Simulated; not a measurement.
**WS$_{2}$: single-point calculation**

WS$_{2}$ (P6₃/mmc, 6 atoms in the cell), computed with DFT, r2SCAN, PAW with the program's default frozen-core files, scalar-relativistic; levels and slopes about the band extrema at the converged density, no spin polarisation.

The structure derives from an entry of the Crystallography Open Database.

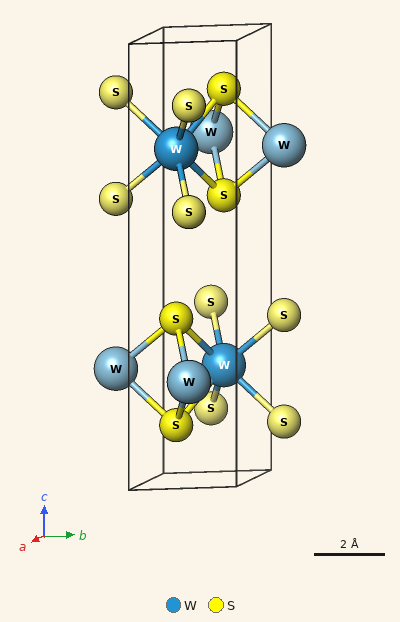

The input geometry (ball-and-stick view of the cell of the calculation, seen slightly off an axis; neighbours outside the cell are drawn fainter).

## The input
```yaml
crystal:
  lattice:
    - [3.18162097127, 0.0, 0.0]
    - [-1.59081048563, 2.75536458634, 0.0]
    - [0.0, 0.0, 13.06370021801]
  atoms:
    - { symbol: W, position: [0.333333333333, 0.666666666667, 0.25] }
    - { symbol: W, position: [0.666666666667, 0.333333333333, 0.75] }
    - { symbol: S, position: [0.333333333333, 0.666666666667, 0.630628837189] }
    - { symbol: S, position: [0.666666666667, 0.333333333333, 0.130628837189] }
    - { symbol: S, position: [0.333333333333, 0.666666666667, 0.869371162811] }
    - { symbol: S, position: [0.666666666667, 0.333333333333, 0.369371162811] }
kpoints:
  mp_grid: { grid: [8, 8, 2] }
scf:
  occupations: { method: fixed }
hamiltonian:
  xc: r2scan
  pseudopotentials: { kind: paw }
output:
  eigenstates:
    kpoints:
      - [0.171597145, 0.171597136, 6.0e-09]
      - [0.174128999, 0.170331209, 6.0e-09]
      - [0.176660852, 0.169065283, 6.0e-09]
      - [0.181724559, 0.166533429, 6.0e-09]
      - [0.169065292, 0.172863063, 6.0e-09]
      - [0.166533438, 0.17412899, 6.0e-09]
      - [0.161469731, 0.176660843, 6.0e-09]
      - [0.171597145, 0.173789786, 6.0e-09]
      - [0.171597145, 0.175982435, 6.0e-09]
      - [0.171597145, 0.180367734, 6.0e-09]
      - [0.171597145, 0.169404487, 6.0e-09]
      - [0.171597145, 0.167211837, 6.0e-09]
      - [0.171597145, 0.162826538, 6.0e-09]
      - [0.171597145, 0.171597136, 0.010395769]
      - [0.171597145, 0.171597136, 0.020791531]
      - [0.171597145, 0.171597136, 0.041583056]
      - [0.171597145, 0.171597136, -0.010395756]
      - [0.171597145, 0.171597136, -0.020791518]
      - [0.171597145, 0.171597136, -0.041583043]
      - [0.173387436, 0.172252428, 6.0e-09]
      - [0.175177727, 0.17290772, 6.0e-09]
      - [0.178758308, 0.174218304, 6.0e-09]
      - [0.169806854, 0.170941844, 6.0e-09]
      - [0.168016564, 0.170286552, 6.0e-09]
      - [0.164435982, 0.168975968, 6.0e-09]
      - [0.173387436, 0.169151553, 6.0e-09]
      - [0.175177727, 0.166705971, 6.0e-09]
      - [0.178758308, 0.161814805, 6.0e-09]
      - [0.169806854, 0.174042719, 6.0e-09]
      - [0.168016564, 0.176488302, 6.0e-09]
      - [0.164435982, 0.181379467, 6.0e-09]
      - [0.173387436, 0.170701991, 0.00735092]
      - [0.175177727, 0.169806845, 0.014701834]
      - [0.178758308, 0.168016555, 0.029403662]
      - [0.169806854, 0.172492282, -0.007350908]
      - [0.168016564, 0.173387427, -0.014701822]
      - [0.164435982, 0.175177718, -0.02940365]
      - [0.171597145, 0.173147573, 0.00735092]
      - [0.171597145, 0.174698011, 0.014701834]
      - [0.171597145, 0.177798885, 0.029403662]
      - [0.171597145, 0.170046699, -0.007350908]
      - [0.171597145, 0.168496261, -0.014701822]
      - [0.171597145, 0.165395387, -0.02940365]
      - [0.333333333, 0.333333333, 0.0]
      - [0.335865187, 0.332067407, 0.0]
      - [0.33839704, 0.33080148, 0.0]
      - [0.343460747, 0.328269626, 0.0]
      - [0.33080148, 0.33459926, 0.0]
      - [0.328269626, 0.335865187, 0.0]
      - [0.323205919, 0.33839704, 0.0]
      - [0.333333333, 0.335525983, 0.0]
      - [0.333333333, 0.337718632, 0.0]
      - [0.333333333, 0.342103931, 0.0]
      - [0.333333333, 0.331140684, 0.0]
      - [0.333333333, 0.328948034, 0.0]
      - [0.333333333, 0.324562735, 0.0]
      - [0.333333333, 0.333333333, 0.010395762]
      - [0.333333333, 0.333333333, 0.020791525]
      - [0.333333333, 0.333333333, 0.041583049]
      - [0.333333333, 0.333333333, -0.010395762]
      - [0.333333333, 0.333333333, -0.020791525]
      - [0.333333333, 0.333333333, -0.041583049]
      - [0.335123624, 0.333988625, 0.0]
      - [0.336913915, 0.334643917, 0.0]
      - [0.340494497, 0.335954501, 0.0]
      - [0.331543043, 0.332678041, 0.0]
      - [0.329752752, 0.33202275, 0.0]
      - [0.32617217, 0.330712166, 0.0]
      - [0.335123624, 0.332438188, 0.007350914]
      - [0.336913915, 0.331543043, 0.014701828]
      - [0.340494497, 0.329752752, 0.029403656]
      - [0.331543043, 0.334228479, -0.007350914]
      - [0.329752752, 0.335123624, -0.014701828]
      - [0.32617217, 0.336913915, -0.029403656]
      - [0.333333333, 0.334883771, 0.007350914]
      - [0.333333333, 0.336434208, 0.014701828]
      - [0.333333333, 0.339535083, 0.029403656]
      - [0.3347951, 0.333868377, 0.006001996]
      - [0.336256866, 0.334403421, 0.012003992]
      - [0.339180399, 0.335473508, 0.024007985]
      - [0.331871567, 0.33279829, -0.006001996]
      - [0.330409801, 0.332263246, -0.012003992]
      - [0.327486268, 0.331193159, -0.024007985]
      - [0.0, 0.0, 0.0]
      - [0.002531854, -0.001265927, 0.0]
      - [0.005063707, -0.002531854, 0.0]
      - [0.010127414, -0.005063707, 0.0]
      - [0.0, 0.002192649, 0.0]
      - [0.0, 0.004385299, 0.0]
      - [0.0, 0.008770598, 0.0]
      - [0.0, 0.0, 0.010395762]
      - [0.0, 0.0, 0.020791525]
      - [0.0, 0.0, 0.041583049]
      - [0.001790291, 0.000655292, 0.0]
      - [0.003580582, 0.001310584, 0.0]
      - [0.007161163, 0.002621168, 0.0]
      - [0.001790291, -0.000895145, 0.007350914]
      - [0.003580582, -0.001790291, 0.014701828]
      - [0.007161163, -0.003580582, 0.029403656]
      - [0.0, 0.001550437, 0.007350914]
      - [0.0, 0.003100875, 0.014701828]
      - [0.0, 0.006201749, 0.029403656]
      - [0.001461766, 0.000535044, 0.006001996]
      - [0.002923533, 0.001070087, 0.012003992]
      - [0.005847065, 0.002140174, 0.024007985]
    de_dk: true
    e_range: [-3, 4.369714204664]
checkpoint:
  read: ck
```

Hardware: 1 thread of Intel Xeon (Sapphire Rapids), 64 GiB of memory available, shared host.

Run as:
```bash
dft run input.yaml --threads 1 --pin off --max-ram 3072MiB --backend cpu --events-out ev --progress --plain --runs-dir out
```

## The program's output
```
Engine: dft, x86_64-unknown-linux-gnu
Pseudopotentials: kind: paw
Pseudopotential: W, paw, valence charge 14, recommended cutoff 500 eV (meta_gga), W.paw
Pseudopotential: S, paw, valence charge 6, recommended cutoff 500 eV (meta_gga), S.paw
Functional definition: r2SCAN
  parameter k0 = 0.174
  parameter k1 = 0.065
  parameter a1 = 4.9479
  exchange = r2scan_x(k0 = k0, k1 = k1, a1 = a1)
  correlation = r2scan_c
Crystal: 6 atoms, lattice volume = 114.523 Å³
Basis set: ecut = 500 eV, 2897 PW (Γ), exchange–correlation on 96×96×384 points (64 copies of the dense FFT grid, shifted against one another)
Bands: 32, of which v1, the nominal top of the filled ones, is band 26 counted from 1 (25 counted from 0)
Symmetry: 24 space group operations
Space group: P63/mmc (ITA 194), of the structure as read, at distance tolerance 4.9e-5 Å
k-points: 20 of 128
Non-local potential: W, projectors of the file, l = 0: 3, l = 1: 2, l = 2: 2, l = 3: 1
Non-local potential: S, projectors of the file, l = 0: 2, l = 1: 2, l = 2: 2
PAW form: soft (Blöchl's): semilocal exchange-correlation on the pseudo side does not see the compensation charge
PAW frozen core: W, regenerated for the run's functional (the file was generated under x = pbe(κ = 0.804, μ = 0.2195149727645171), c = pbe(β = 0.06672455060314922))
PAW frozen core: S, regenerated for the run's functional (the file was generated under x = pbe(κ = 0.804, μ = 0.2195149727645171), c = pbe(β = 0.06672455060314922))
PAW one-centre angular grid: W, 590 points (default); XC on 160 Gauss nodes
PAW one-centre angular grid: S, 302 points (default); XC on 160 Gauss nodes
Initial density: read from a saved state, or passed on in memory by an earlier SCF of this step, an earlier step, the calling program or the single point that the run made first
Stability of the state it starts from, as read at its close in the unpolarized treatment: not read negative (Ritz values of 1 − χ₀K, real part plus size of imaginary part, from 0.90 to 0.95, by its mixing steps under the symmetry group of the SCF that read it)
Initial wavefunctions: pseudopotential atomic-orbital guess
Functional: x = r2scan, c = r2scan; τ floored in thin density (d = 2e-4 eV/Å³)
iter 1 solved again at ethr=1.61e-7 eV; its pass at ethr=3.10e-3 eV (dr2=8.37e-5 eV) is discarded
SCF iter   1: F=—  HF=-24423.306029 eV  |F-HF|=—  |Δ(HF+E_count)|=         —  Δρ=5.62e-7  dr2=3.66e-10  dr2_τ=2.76e-11  ethr=1.61e-7  ⟨swp⟩=4.2  Hψ=4495  notcnv=0  defer=80
eigensolver tolerance schedule: the retry pair's looser diagonalisation over-reported the residual by 228457.02 of it (diagonalisation noise at an unbounded share of the residual, at the tolerance the schedule requests for it); recorded, not acted on — ethr = c·dr2/N_el stays at c = 1.0e-1
preconditioner: auto → Resta (q_TF=auto, 2.392 Å⁻¹)  ε∞=6.6  [insulator: Δε(μ)=1.512 eV  Ē_g=8.830 eV  n_scr=26 (ndim 8)  ℏωp=20.8 eV  f_vac=0.053  ε∞_Penn≈6.6]
SCF iter   2: F=—  HF=-24423.306034 eV  |F-HF|=—  |Δ(HF+E_count)|=   4.83e-6  Δρ=3.18e-7  dr2=1.78e-10  dr2_τ=5.62e-11  ethr=1.00e-12  ⟨swp⟩=4.6  Hψ=2035  notcnv=0  defer=52
SCF iter   3: F=—  HF=-24423.306034 eV  |F-HF|=—  |Δ(HF+E_count)|=  1.82e-11  Δρ=1.85e-7  dr2=4.41e-11  dr2_τ=3.45e-12  ethr=1.00e-12  ⟨swp⟩=1.0  Hψ=611  notcnv=0  defer=52
SCF iter   4: F=—  HF=-24423.306034 eV  |F-HF|=—  |Δ(HF+E_count)|=    0.00e0  Δρ=1.25e-7  dr2=1.87e-11  dr2_τ=1.38e-12  ethr=1.00e-12  ⟨swp⟩=1.0  Hψ=611  notcnv=0  defer=52
SCF iter   5: F=-24423.306034 eV  HF=-24423.306034 eV  |F-HF|=7.28e-12  |Δ(HF+E_count)|=  1.09e-11  Δρ=6.05e-8  dr2=3.80e-12  dr2_τ=2.77e-13  ethr=1.00e-12  ⟨swp⟩=8.7  Hψ=2170  notcnv=0
SCF 1 converged in 5 iterations: F = -24423.306034 eV  dr2 = 3.80e-12
  greatest PAW one-centre occupation: 0.999 electrons in one spin orbital (limit 2), on the W atom at site 1 (counted from 0), in its partial waves of l = 0
```

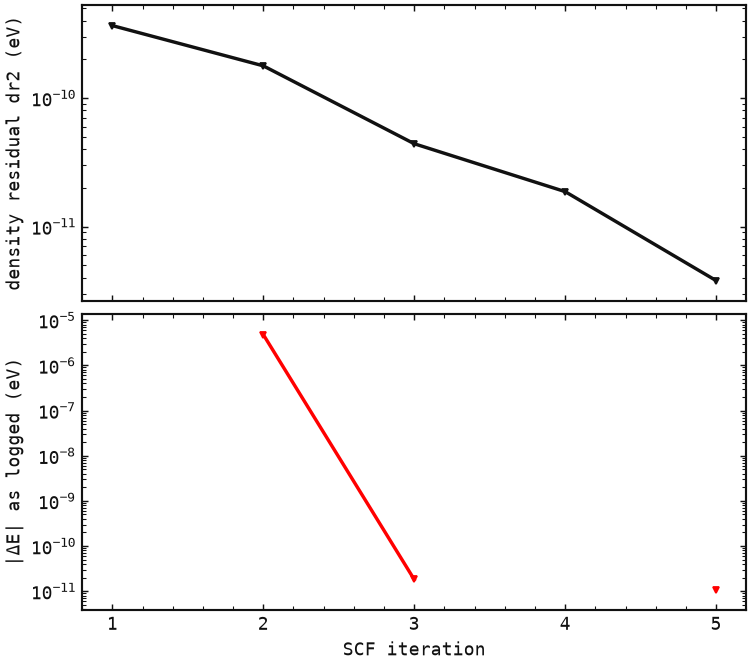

Convergence of the self-consistent field: density residual dr2 and size of the energy change against the SCF iteration. The residual falls at every step.

```
NSCF: frozen V_eff on 105 k-points
SCF converged after 5 iterations
Free energy (F): -24423.306034 eV
Harris-Foulkes:  -24423.306034 eV  (|F-HF|=7.28e-12)
Internal energy: -24423.306034 eV  (E = F + TS)
E sigma→0 (E₀):  -24423.306034 eV
Fermi energy:    10.267661 eV
--- Per-component energies (eV) ---
  E_band       = -475.009943
  E_kinetic    = 1332.616055
  E_local      = -4051.262310  (includes V_loc(G=0)·N_el)
  E_nonlocal   = 115.463869
  E_hartree    = 1635.185561
  E_xc         = -866.385767
  E_vxc        = -899.656184  (∫ρ·V_xc dr)
  E_paw        = -19624.362022  (= ΣΔE_a)
  E_vpaw       = -287.144635  (= ΣTr[D̂ρ^β])
  E_aug_tail   = -0.000096  (compensation charges beyond the density's cutoff)
  E_vtau       = 44.602183  (kinetic-family band-sum trace: ∫τ·v_τ [+ j·A + Jᵃ·Aᵃ] dr)
  E_ewald      = -2962.946359
  E_core_change = -1.614965  (= ΣΔE_core)
  E_smearing   = -0.000000  (= −TS)
  E_closure    = -0.000000  (closes the sum)
  Σ components = -24423.306034   (vs F -24423.306034, Δ=0.00e0)
--- Band table (eV; the first three rows and the last of 20) ---
  k-point 0: bands = ["-66.1506", "-66.1506", "-29.7852", "-29.7851", "-29.6297", "-29.6297", "-29.6297", "-29.6297", "-5.8179", "-5.7141", "-4.1238", "-3.9167", "2.7936", "3.4245", "6.6677", "6.6677", "6.6738", "6.6738", "6.7955", "7.9470", "7.9470", "7.9689", "7.9689", "8.3794", "9.3487", "10.2677", "12.8109", "12.8109", "12.8159", "12.8159", "12.9281", "12.9281"]
  k-point 1: bands = ["-66.1506", "-66.1506", "-29.7851", "-29.7851", "-29.6297", "-29.6297", "-29.6297", "-29.6297", "-5.7685", "-5.7685", "-4.0187", "-4.0187", "3.0806", "3.0806", "6.6708", "6.6708", "6.6708", "6.6708", "7.4697", "7.4697", "7.9579", "7.9579", "7.9579", "7.9579", "9.9570", "9.9570", "12.8110", "12.8110", "12.8110", "12.8110", "12.9723", "12.9723"]
  k-point 2: bands = ["-66.1478", "-66.1478", "-29.7752", "-29.7752", "-29.6832", "-29.6832", "-29.6421", "-29.6421", "-5.5538", "-5.4504", "-4.0230", "-3.8306", "3.1030", "3.7310", "6.0397", "6.0562", "6.3209", "6.9175", "6.9296", "7.0307", "7.5617", "7.5882", "8.0340", "8.7139", "9.3040", "9.8631", "12.3712", "12.6787", "12.6984", "12.7322", "12.8026", "12.8030"]
  k-point 19: bands = ["-66.1298", "-66.1298", "-29.9245", "-29.9245", "-29.8229", "-29.8229", "-29.7101", "-29.7101", "-3.3039", "-3.3039", "-3.1399", "-3.1399", "3.8050", "3.8050", "3.8446", "3.8446", "5.2212", "5.2212", "5.8503", "5.8503", "6.2934", "6.2934", "7.3290", "7.3290", "9.5209", "9.5209", "11.9182", "11.9182", "13.3678", "13.3678", "13.8348", "13.8348"]
```

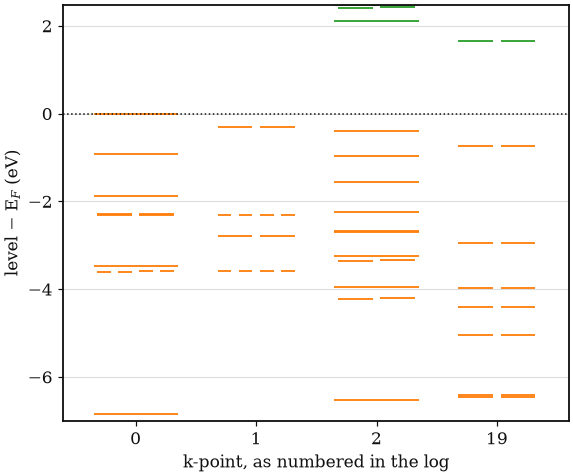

Kohn–Sham levels near the Fermi level (dotted) at the few k-points that the log prints; levels within 0.02 eV of each other stand side by side. Among these points the highest filled and lowest empty levels are 1.65 eV apart; the gap on the full mesh, 1.51 eV, has an edge at a point that isn't printed.

## Results in brief

- outcome: converged
- space group (tolerance 0.01 Å): P6₃/mmc (194)
- electrons treated: 52
- free energy: −24423.3060 eV
- Fermi energy: 10.268 eV
- gap on the k-point mesh: 1.51 eV
- wall time: 22 s
- peak memory: 0.66 GiB

## Notes

Spin–orbit coupling is left out, which matters for W.
